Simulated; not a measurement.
# SiO₂: the ¹⁷O central transition at 9.4 and 18.8 T

SiO₂ in the cubic space group I4̄3m. The field gradients at the nuclei come from a PBEsol calculation by the program. ¹⁷O has spin 5/2. Drawn is its central transition under fast spinning, to second order in the quadrupolar coupling, with 2.5 ppm of broadening; dotted lines mark the isotropic shift.

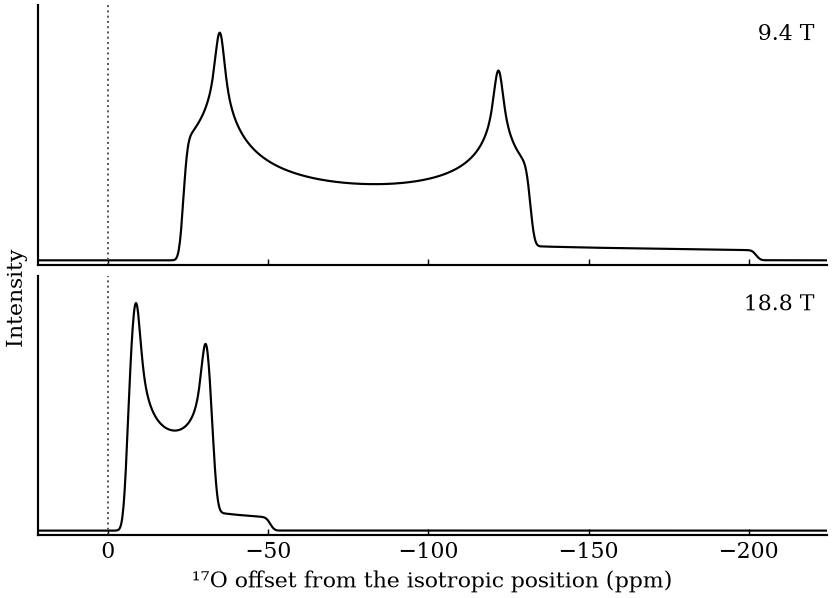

| site | neighbours | atoms in the computed cell | C_Q (MHz) | η |
| --- | --- | --- | --- | --- |
| O | the bridge Si–O–Si (angle 154°) | 12 | 6.30 | 0.10 |

The steps and horns of the line aren't separate sites; they belong to crystallites turned differently against the field. In silica, couplings of ¹⁷O computed this way come out about a tenth above measured ones. The second-order effect pulls the line to the right of its isotropic position, the centre of gravity of O by 81.1 ppm at 9.4 T and by 20.3 ppm at 18.8 T. In ppm it falls with the square of the field, so the line also narrows by the same factor, 4.0. This is not the usual form of SiO₂, which has the space group P3₁21.

Run time: 3.1 s on 4 threads of Arm Neoverse V1, shared host (SCF and fields at the nuclei, PBEsol, SiO2, 18 atoms, k-mesh 3×3×3, cutoff 420 eV).
